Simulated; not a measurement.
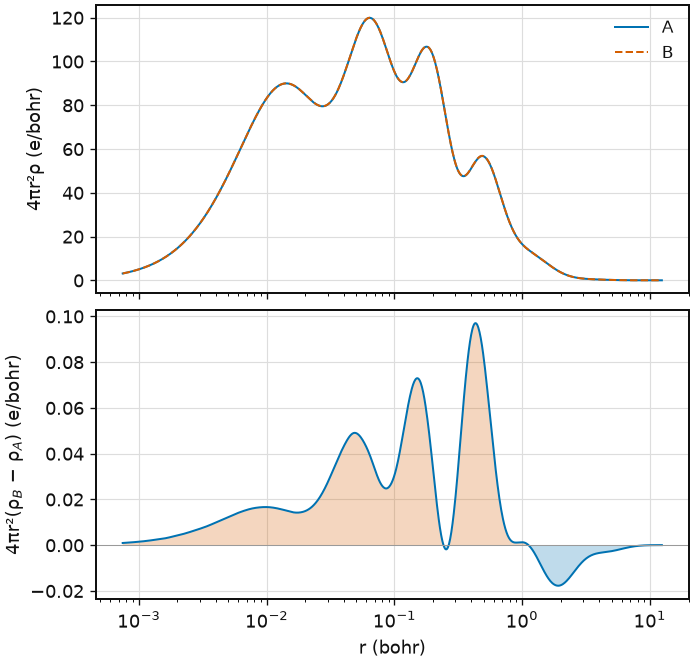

The holmium ion Ho⁺ in [Xe] 4f11 6s1 (high spin) was computed by two methods: Slater X-alpha with alpha = 0.557; Slater X-alpha with alpha = 0.574. Both runs are scalar-relativistic, spin-polarised and spherical. Computed with the in-house radial solver.

The plot shows both radial densities and the radial density of run B less that of run A; on the logarithmic r axis, areas aren't charges.

A is Slater X-alpha with alpha = 0.557 and B is Slater X-alpha with alpha = 0.574.

Where does the charge move between the methods?

B holds 0.035 electrons more than A where the difference is positive (most at r = 0.43 bohr) and as many fewer where it is negative (most at r = 1.9 bohr), out of 66 electrons.

Cost: of two timed runs behind this, the shorter took 0.43 s of wall time and the longer 0.44 s, on one thread (processor not recorded).
